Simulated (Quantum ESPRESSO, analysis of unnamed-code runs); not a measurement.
**BP (F-43m):H_i (+1), modes by finite differences (Quantum ESPRESSO)**

Aim: the highest vibrational modes at H_i in BP (F-43m), charge +1, from forces under small displacements. Model: a cell of 54 host atoms with 1 H put in.

Main program and level: Quantum ESPRESSO 7.5; Quantum ESPRESSO plane-wave DFT, PBE, GBRV 1.5 PBE potentials; relaxation and finite-displacement force constants of a defect supercell.

**1. The structure**

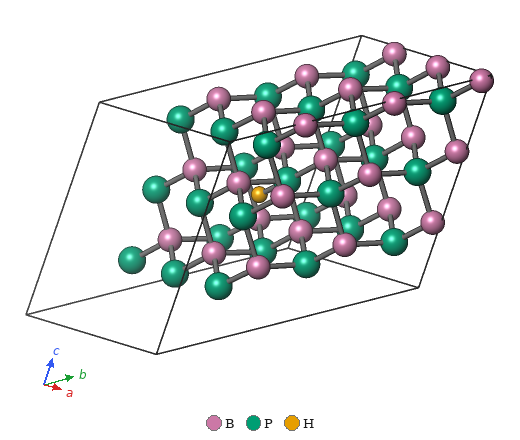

The starting structure, seen slightly off an axis (boron pink, phosphorus teal, hydrogen orange).

The cell holds 55 atoms: 27 B, 27 P and 1 H. Its edges and angles: a = 9.645 Å, b = 9.645 Å, c = 9.645 Å, α = 60.0°, β = 60.0°, γ = 60.0°. It derives from BP. Nearest the centre at fractional (0.189, 0.523, 0.523): H55 at 0.03 Å, P10 at 1.43 Å, B33 at 1.99 Å, B29 at 2.00 Å, B17 at 2.00 Å, P4 at 2.21 Å, P46 at 2.22 Å, P8 at 2.22 Å. The cell carries charge +1.

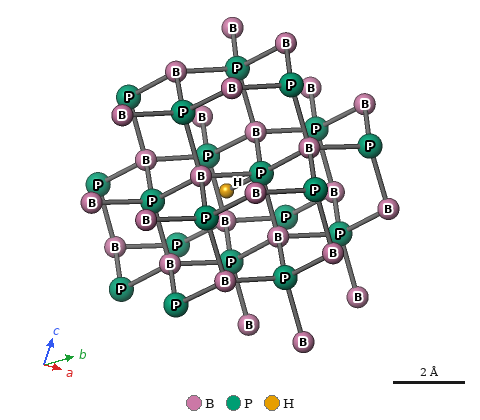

The atoms within 5 Å of the centre.

The host's cell was relaxed beforehand at this level; the supercell's shortest repeat is 9.6 Å, and it is sampled at the zone centre.

**2. Relaxation**

Harmonic modes want a structure without forces; the start is slightly displaced and has no symmetry.

Input file pw.in:

```
&CONTROL
  calculation = 'relax'
  prefix = 'pwscf'
  outdir = './tmp'
  pseudo_dir = './pseudo'
  tprnfor = .true.
  disk_io = 'low'
  nstep = 90
  forc_conv_thr = 0.00047
  etot_conv_thr = 0.0001
/
&SYSTEM
  ibrav = 0
  A = 9.64496583
  nat = 55
  ntyp = 3
  ecutwfc = 45
  ecutrho = 360
  nbnd = 116
  occupations = 'smearing'
  smearing = 'fd'
  degauss = 0.00073499
  tot_charge = 1
  nosym = .true.
/
&ELECTRONS
  conv_thr = 6d-08
  electron_maxstep = 100
  mixing_beta = 0.5
/
&IONS
  ion_dynamics = 'bfgs'
/
ATOMIC_SPECIES
B     10.8100 b_pbe_v1.4.uspp.F.UPF
P     30.9738 p_pbe_v1.5.uspp.F.UPF
H      1.0080 h_pbe_v1.4.uspp.F.UPF
CELL_PARAMETERS alat
   0.0000000000    0.7071067809    0.7071067809
   0.7071067809    0.0000000000    0.7071067809
   0.7071067809    0.7071067809    0.0000000000
ATOMIC_POSITIONS alat
B      0.0000019132    0.0004646137   -0.0004263434
P      0.3521683283    0.3528462794    0.3520111664
B      0.2357957966    0.2377865838   -0.0007654872
P      0.5882906786    0.5900174607    0.3541084267
B      0.4715684625    0.4699574423   -0.0000454929
P      0.8260392574    0.8228673679    0.3528416994
B      0.2327454493   -0.0020055090    0.2328379655
P      0.5888900334    0.3515822381    0.5896775253
B      0.4716483023    0.2354115424    0.2317881567
P      0.8241201276    0.5891802214    0.5894318707
B      0.7047270901    0.4706615114    0.2341804523
P      1.0594022552    0.8266078371    0.5879997604
B      0.4713539424    0.0013754168    0.4704968962
P      0.8247841905    0.3537251860    0.8250571055
B      0.7052015552    0.2358206748    0.4735177838
P      1.0582540281    0.5905921760    0.8251435323
B      0.9418114166    0.4745155994    0.4725899987
P      1.2944972791    0.8250737999    0.8258547877
B     -0.0002935969    0.2367643329    0.2355988116
P      0.3545911042    0.5914928634    0.5882048504
B      0.2360181846    0.4706839775    0.2359001901
P      0.5874093075    0.8240569723    0.5889505238
B      0.4728022921    0.7088878479    0.2336438894
P      0.8237220710    1.0616662456    0.5861570087
B      0.2349819314    0.2355509582    0.4733594498
P      0.5903278224    0.5887467634    0.8243846962
B      0.4710154129    0.4737739371    0.4707388496
P      0.8244856227    0.8255062631    0.8247700870
B      0.7067999615    0.7053741665    0.4713866023
P      1.0599703070    1.0624737514    0.8259736044
B      0.4713669721    0.2367417368    0.7065782106
P      0.8265941943    0.5892472533    1.0615674567
B      0.7050991638    0.4719436828    0.7044812598
P      1.0574947964    0.8244843840    1.0592605901
B      0.9430641787    0.7105978612    0.7058132722
P      1.2953920650    1.0609796188    1.0614269133
B     -0.0002743494    0.4710842546    0.4724970019
P      0.3543619589    0.8233503225    0.8248347671
B      0.2357571390    0.7054668302    0.4718086264
P      0.5879213436    1.0621719446    0.8252576725
B      0.4715434115    0.9418898648    0.4712200568
P      0.8218509852    1.2946028493    0.8255222052
B      0.2323918799    0.4727211793    0.7043912247
P      0.5904325422    0.8236429810    1.0618716704
B      0.4716081780    0.7047166715    0.7090494764
P      0.8272000764    1.0605578306    1.0602341726
B      0.7068581534    0.9412924693    0.7088153201
P      1.0598158575    1.2962828196    1.0594264246
B      0.4704308421    0.4694173827    0.9447640549
P      0.8247182717    0.8264601273    1.2963831544
B      0.7060268338    0.7065987150    0.9419377613
P      1.0606725495    1.0600765506    1.2958959888
B      0.9406650606    0.9415542220    0.9453814571
P      1.2953185195    1.2947230888    1.2968870469
H      0.7412721753    0.5011195110    0.5030565357
K_POINTS gamma
```

Run with:

```
$ OMP_NUM_THREADS=1 mpirun -n 4 pw.x -in pw.in > pw.out
```

Output:

```text
[shortened: banners, details of potentials and solvers, and blank lines are left out]
     gamma-point specific algorithms are used
     bravais-lattice index     =            0
     lattice parameter (alat)  =      18.2263  a.u.
     unit-cell volume          =    4281.3791 (a.u.)^3
     number of atoms/cell      =           55
     number of atomic types    =            3
     number of electrons       =       216.00
     number of Kohn-Sham states=          116
     kinetic-energy cutoff     =      45.0000  Ry
     charge density cutoff     =     360.0000  Ry
     scf convergence threshold =      6.0E-08
     mixing beta               =       0.5000
     number of iterations used =            8  plain     mixing
     energy convergence thresh.=      1.0E-04
     force convergence thresh. =      4.7E-04
     Exchange-correlation=  SLA  PW   PBX  PBC
                           (   1   4   3   4   0   0   0)
     nstep                     =           90
     crystal axes: (cart. coord. in units of alat)
               a(1) = (   0.000000   0.707107   0.707107 )
               a(2) = (   0.707107   0.000000   0.707107 )
               a(3) = (   0.707107   0.707107   0.000000 )
     PseudoPot. # 1 for B  read from file:
     b_pbe_v1.4.uspp.F.UPF
     Pseudo is Ultrasoft + core correction, Zval =  3.0
     PseudoPot. # 2 for P  read from file:
     p_pbe_v1.5.uspp.F.UPF
     Pseudo is Ultrasoft + core correction, Zval =  5.0
[...]
PseudoPot. # 3 for H  read from file:
     h_pbe_v1.4.uspp.F.UPF
     Pseudo is Ultrasoft, Zval =  1.0
     atomic species   valence    mass     pseudopotential
     B                 3.00    10.81000     B ( 1.00)
     P                 5.00    30.97380     P ( 1.00)
     H                 1.00     1.00800     H ( 1.00)
     No symmetry found
     site n.     atom                  positions (alat units)
         1        B      tau(   1) = (   0.0000019   0.0004646  -0.0004263  )
         2        P      tau(   2) = (   0.3521683   0.3528463   0.3520112  )
         3        B      tau(   3) = (   0.2357958   0.2377866  -0.0007655  )
         4        P      tau(   4) = (   0.5882907   0.5900175   0.3541084  )
[...]
number of k points=     1  Fermi-Dirac smearing, width (Ry)=  0.0007
                       cart. coord. in units 2pi/alat
        k(    1) = (   0.0000000   0.0000000   0.0000000), wk =   2.0000000
     Dense  grid:   246705 G-vectors     FFT dimensions: ( 120, 120, 120)
     Smooth grid:    87260 G-vectors     FFT dimensions: (  80,  80,  80)
     starting charge     216.9881, renormalised to     216.0000
     Self-consistent Calculation
     iteration #  1     ecut=    45.00 Ry     beta= 0.50
     total energy              =    -593.17662664 Ry
     estimated scf accuracy    <       4.33173743 Ry
     iteration #  2     ecut=    45.00 Ry     beta= 0.50
     total energy              =    -593.40952833 Ry
     estimated scf accuracy    <       0.81733690 Ry
     iteration #  3     ecut=    45.00 Ry     beta= 0.50
     total energy              =    -593.54626304 Ry
     estimated scf accuracy    <       1.34980684 Ry
[...]
estimated scf accuracy    <       0.04341934 Ry
     iteration # 10     ecut=    45.00 Ry     beta= 0.50
     total energy              =    -593.66522260 Ry
     estimated scf accuracy    <       0.00236655 Ry
[... 209 further cycles ...]
     iteration #  7     ecut=    45.00 Ry     beta= 0.50
     total energy              =    -593.77911986 Ry
     estimated scf accuracy    <          8.3E-10 Ry
     iteration #  8     ecut=    45.00 Ry     beta= 0.50
     End of self-consistent calculation
          k = 0.0000 0.0000 0.0000 ( 11038 PWs)   bands (ev):
    -6.2955  -4.9981  -4.3504  -4.3253  -4.3249  -4.2719  -4.2702  -4.2699
    -4.1518  -3.8116  -3.6422  -3.6417  -3.6077  -3.6069  -3.4624  -2.0123
    -1.8915  -1.8913  -1.8361  -1.8199  -1.8193  -1.8048  -1.7950  -1.7944
    -1.7623  -1.7617  -1.5470   1.1360   1.2421   1.2425   1.3921   1.3954
[...]
the Fermi energy is     9.4944 ev
!    total energy              =    -593.77911986 Ry
     estimated scf accuracy    <          5.1E-11 Ry
     smearing contrib. (-TS)   =       0.00000000 Ry
     internal energy E=F+TS    =    -593.77911986 Ry
     The total energy is F=E-TS. E is the sum of the following terms:
     one-electron contribution =     178.64412795 Ry
     hartree contribution      =      36.63351047 Ry
     xc contribution           =    -243.25651876 Ry
     ewald contribution        =    -565.80023952 Ry
     convergence has been achieved in   8 iterations
     Forces acting on atoms (cartesian axes, Ry/au):
     atom    1 type  1   force =    -0.00032851   -0.00001656   -0.00002584
     atom    2 type  2   force =    -0.00029455    0.00001156   -0.00041537
     atom    3 type  1   force =    -0.00016928   -0.00006958   -0.00010820
     atom    4 type  2   force =    -0.00015335    0.00013909   -0.00020585
[...]
Total force =     0.002296     Total SCF correction =     0.000014
     Energy error            =      1.1E-05 Ry
     Gradient error          =      4.8E-04 Ry/Bohr
     number of scf cycles    =  24
     number of bfgs steps    =  23
     energy             old  =    -593.7791085699 Ry
     energy             new  =    -593.7791198605 Ry
     CASE: energy            _new < energy            _old
     new trust radius        =       0.0034747102 bohr
     new conv_thr            =       0.0000000006 Ry
ATOMIC_POSITIONS (alat)
B                0.0006387190        0.0009674545        0.0008098393
P                0.3545139326        0.3546248636        0.3544855644
B                0.2364603894        0.2364013770        0.0011032320
P                0.5862596445        0.5909769545        0.3509186089
[...]
Self-consistent Calculation
     iteration #  1     ecut=    45.00 Ry     beta= 0.50
     total energy              =    -593.77912770 Ry
     estimated scf accuracy    <       0.00000496 Ry
     iteration #  2     ecut=    45.00 Ry     beta= 0.50
     total energy              =    -593.77912813 Ry
     estimated scf accuracy    <       0.00000093 Ry
     iteration #  3     ecut=    45.00 Ry     beta= 0.50
     total energy              =    -593.77912828 Ry
     estimated scf accuracy    <       0.00000064 Ry
[...]
estimated scf accuracy    <       0.00000003 Ry
     iteration #  6     ecut=    45.00 Ry     beta= 0.50
     total energy              =    -593.77912846 Ry
     estimated scf accuracy    <          1.8E-09 Ry
     iteration #  7     ecut=    45.00 Ry     beta= 0.50
     total energy              =    -593.77912846 Ry
     estimated scf accuracy    <          7.0E-10 Ry
     iteration #  8     ecut=    45.00 Ry     beta= 0.50
     End of self-consistent calculation
          k = 0.0000 0.0000 0.0000 ( 11038 PWs)   bands (ev):
    -6.2953  -4.9971  -4.3511  -4.3255  -4.3254  -4.2719  -4.2702  -4.2701
    -4.1515  -3.8116  -3.6423  -3.6422  -3.6075  -3.6073  -3.4621  -2.0116
    -1.8918  -1.8916  -1.8366  -1.8194  -1.8193  -1.8052  -1.7950  -1.7948
    -1.7623  -1.7620  -1.5466   1.1361   1.2418   1.2425   1.3918   1.3952
[...]
the Fermi energy is     9.4929 ev
!    total energy              =    -593.77912846 Ry
     estimated scf accuracy    <          9.7E-11 Ry
     smearing contrib. (-TS)   =       0.00000000 Ry
     internal energy E=F+TS    =    -593.77912846 Ry
     The total energy is F=E-TS. E is the sum of the following terms:
     one-electron contribution =     178.64034363 Ry
     hartree contribution      =      36.63545334 Ry
     xc contribution           =    -243.25709286 Ry
     ewald contribution        =    -565.79783258 Ry
     convergence has been achieved in   8 iterations
     Forces acting on atoms (cartesian axes, Ry/au):
     atom    1 type  1   force =    -0.00033337   -0.00002441    0.00006811
     atom    2 type  2   force =    -0.00016317    0.00001541   -0.00022870
     atom    3 type  1   force =    -0.00006191   -0.00013298   -0.00002938
     atom    4 type  2   force =    -0.00003651    0.00013081   -0.00026418
[...]
Total force =     0.001958     Total SCF correction =     0.000024
     Energy error            =      8.6E-06 Ry
     Gradient error          =      4.7E-04 Ry/Bohr
     bfgs converged in  25 scf cycles and  24 bfgs steps
     (criteria: energy <  1.0E-04 Ry, force <  4.7E-04 Ry/Bohr)
     End of BFGS Geometry Optimization
     Final energy             =    -593.7791284639 Ry
Begin final coordinates
ATOMIC_POSITIONS (alat)
B                0.0006387190        0.0009674545        0.0008098393
P                0.3545139326        0.3546248636        0.3544855644
B                0.2364603894        0.2364013770        0.0011032320
P                0.5862596445        0.5909769545        0.3509186089
[...]
End final coordinates
   JOB DONE.
```

Run time: 8.9 min. Hardware: 4 MPI ranks of Arm Neoverse V2, shared host; peak memory 1.4 GiB; 36 min of CPU time.

Relaxation path (22 of 25):

```
step  energy less that of the first step (eV)
   0                                   0.0000
   1                                  -0.4421
   2                                  -0.7247
   3                                  -0.9484
   5                                  -1.2003
   6                                  -1.3127
   7                                  -1.3461
   8                                  -1.3647
   9                                  -1.3868
  10                                  -1.4142
  11                                  -1.4472
  13                                  -1.4891
  14                                  -1.5076
  15                                  -1.5227
  16                                  -1.5294
  17                                  -1.5328
  18                                  -1.5365
  19                                  -1.5380
  21                                  -1.5388
  22                                  -1.5390
  23                                  -1.5392
  24                                  -1.5393
```

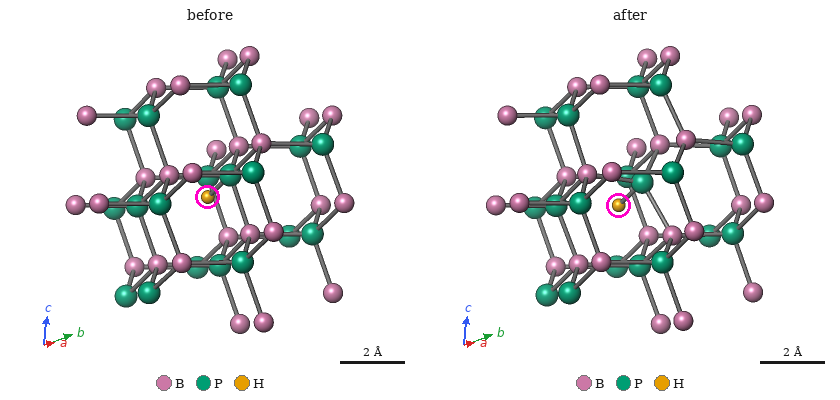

Before and after: the atoms that start within 5 Å of the centre. H55, which moves most, is ringed if it is among them.

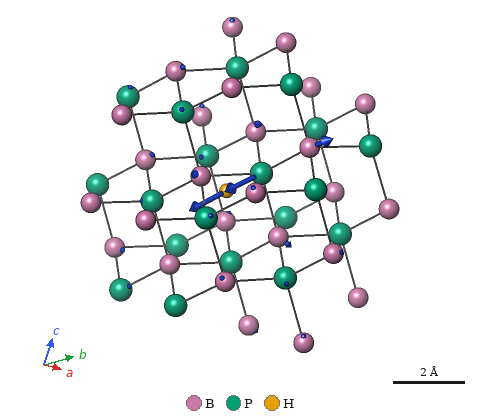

Displacements in the relaxation near the centre, exaggerated; the longest in the cell stands for 0.52 Å.

The atoms that moved most (Å):

```
atom      dx      dy      dz  length
 H55  -0.325  -0.277  -0.297   0.521
 P10  -0.280  -0.283  -0.287   0.491
 B35   0.146   0.120   0.164   0.250
 B17   0.073  -0.053  -0.036   0.097
 B33  -0.009  -0.028   0.092   0.097
 B29  -0.025   0.086  -0.024   0.093
  B7   0.036   0.032   0.033   0.058
 B53   0.046   0.013  -0.026   0.054
```

First to last step the energy falls by 1.539 eV; the largest move, 0.52 Å, is that of H55.

**3. Displaced atoms**

Forces at +u and −u give one row of force constants by a central difference; the threshold is tighter, since small differences of forces are read.

5 atoms, the light atom and those nearest to it (P4, P8, P10, P46 and H55) are moved by ±0.015 Å along x, y and z, one at a time: 30 runs. The first:

Input file pw.in:

```
&CONTROL
  calculation = 'scf'
  prefix = 'pwscf'
  outdir = './tmp'
  pseudo_dir = './pseudo'
  tprnfor = .true.
  disk_io = 'low'
/
&SYSTEM
  ibrav = 0
  A = 9.64496583
  nat = 55
  ntyp = 3
  ecutwfc = 45
  ecutrho = 360
  nbnd = 116
  occupations = 'smearing'
  smearing = 'fd'
  degauss = 0.00073499
  tot_charge = 1
  nosym = .true.
/
&ELECTRONS
  conv_thr = 1d-09
  electron_maxstep = 100
  mixing_beta = 0.5
  startingpot = 'file'
  startingwfc = 'file'
/
ATOMIC_SPECIES
B     10.8100 b_pbe_v1.4.uspp.F.UPF
P     30.9738 p_pbe_v1.5.uspp.F.UPF
H      1.0080 h_pbe_v1.4.uspp.F.UPF
CELL_PARAMETERS alat
   0.0000000000    0.7071067809    0.7071067809
   0.7071067809    0.0000000000    0.7071067809
   0.7071067809    0.7071067809    0.0000000000
ATOMIC_POSITIONS alat
B      0.0006387190    0.0009674545    0.0008098393
P      0.3545139326    0.3546248636    0.3544855644
[... 1 atom line left out ...]
P      0.5878148600    0.5909769546    0.3509186089
[... 5 atom lines left out ...]
P      0.7950468823    0.5598548019    0.5596899071
[... 6 atom lines left out ...]
B      0.9493883781    0.4690369256    0.4688569119
[... 11 atom lines left out ...]
B      0.7042113703    0.7142601042    0.4688722041
[... 3 atom lines left out ...]
B      0.7042092858    0.4690679457    0.7140406983
[... 21 atom lines left out ...]
H      0.7075651514    0.4723980770    0.4722127765
K_POINTS gamma
```

Output:

```text
[shortened: banners, details of potentials and solvers, and blank lines are left out]
[banner, memory and clock lines left out]
     gamma-point specific algorithms are used
     bravais-lattice index     =            0
     lattice parameter (alat)  =      18.2263  a.u.
     unit-cell volume          =    4281.3791 (a.u.)^3
     number of atoms/cell      =           55
     number of atomic types    =            3
     number of electrons       =       216.00
     number of Kohn-Sham states=          116
     kinetic-energy cutoff     =      45.0000  Ry
     charge density cutoff     =     360.0000  Ry
     scf convergence threshold =      1.0E-09
     mixing beta               =       0.5000
     number of iterations used =            8  plain     mixing
     Exchange-correlation=  SLA  PW   PBX  PBC
                           (   1   4   3   4   0   0   0)
     crystal axes: (cart. coord. in units of alat)
               a(1) = (   0.000000   0.707107   0.707107 )
[...]
The initial density is read from file :
     ./tmp/pwscf.save/charge-density
     Self-consistent Calculation
     iteration #  1     ecut=    45.00 Ry     beta= 0.50
     total energy              =    -593.77665690 Ry
     estimated scf accuracy    <       0.00640140 Ry
     iteration #  2     ecut=    45.00 Ry     beta= 0.50
[...]
total energy              =    -593.77895218 Ry
     estimated scf accuracy    <          2.4E-09 Ry
     iteration # 11     ecut=    45.00 Ry     beta= 0.50
[...]
k = 0.0000 0.0000 0.0000 ( 11038 PWs)   bands (ev):
    -6.2976  -5.0080  -4.3503  -4.3257  -4.3220  -4.2725  -4.2711  -4.2692
[...]
the Fermi energy is     9.4947 ev
!    total energy              =    -593.77895219 Ry
     estimated scf accuracy    <          2.4E-10 Ry
[...]
convergence has been achieved in  11 iterations
     Forces acting on atoms (cartesian axes, Ry/au):
     atom    1 type  1   force =    -0.00036717    0.00000600    0.00012005
[...]
Total force =     0.014188     Total SCF correction =     0.000034
```

It took 25 s on 4 MPI ranks; peak memory 0.69 GiB.

Force on H55 when it is itself moved (eV/Å):

```
move       Fx       Fy       Fz
  −x   0.1288   0.0565   0.0564
  +x  -0.1074  -0.0358  -0.0360
  −y   0.0566   0.1286   0.0564
  +y  -0.0357  -0.1075  -0.0360
  −z   0.0567   0.0565   0.1285
  +z  -0.0357  -0.0358  -0.1076
```

The 30 runs took 12 min together.

**4. The modes**

The force constants among the moved atoms are symmetrised, corrected on the diagonal by the sum over all atoms, weighted by the masses and diagonalised.

Frequencies (cm⁻¹): 257, 406, 406, 416, 419, 419, 423, 446, 446, 465, 466, 472, 1140, 1140, 1966.

The highest, neighbours within 1.3 cm⁻¹ together:

```
mode (cm⁻¹)  modes  mostly on  share
       1966      1        H55   0.98
       1140      2        H55   0.99
        472      1  4 P atoms   1.00
        465      2        P10   0.88
        446      2  3 P atoms   1.00
        423      1  3 P atoms   1.00
        419      2  4 P atoms   1.00
        416      1  3 P atoms   0.99
```

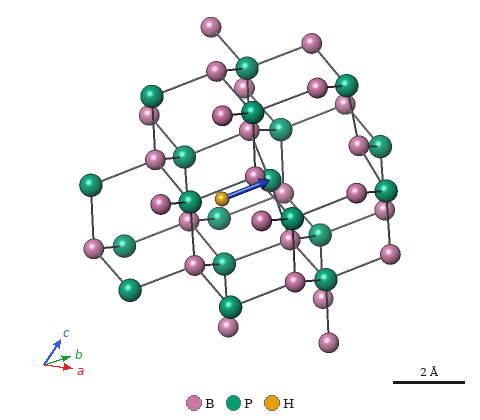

Displacements in the mode at 1966 cm⁻¹; arrows are exaggerated.

With one mass changed (modes that lie mostly on that atom and can be followed):

```
atom  new mass (u)  mode (cm⁻¹)  with the new mass (cm⁻¹)  old over new
 H55         2.014         1966                      1406         1.398
 H55         2.014         1140                       809         1.409
 H55         2.014         1140                       809         1.409
```

**5. Outcome**

- atoms displaced: 5
- highest modes: 1966, 1140 (2 modes), 472, 465 (2 modes) cm⁻¹
- highest mode lies on: H55, share 0.98

The highest mode lies at 1966 cm⁻¹, with a share of 0.98 on H55. In the relaxed cell the nearest neighbours of H55 are P10 at 1.46 Å, P4 at 2.01 Å and P8 at 2.01 Å. A mass of 2.01 u on H55 moves the 1966 cm⁻¹ mode to 1406 cm⁻¹, a ratio of 1.398 against 1.414 for the atom alone on a fixed wall. The host's spectrum isn't part of this session; modes inside it are discrete here only because the other atoms are held. The runs told in this session's steps took 21 min of wall time together, on 4 MPI ranks. Limits: harmonic modes at zero temperature, one cell at the zone centre, and PBE's own bond lengths, which move frequencies by a few per cent; hydrogen in a bridge or a short hydrogen bond is strongly anharmonic, and modes on the outer displaced atoms depend on the cut.

[Logs are printed without paths, hosts, clocks, repeated set-up lines and the standing remarks that a program may print on its own settings, such as how far it seeks lower states.]

[Hosts, paths, dates, database ids (printed as entryN), source tags and the programs' standing remarks are cut or masked in the printed files.]
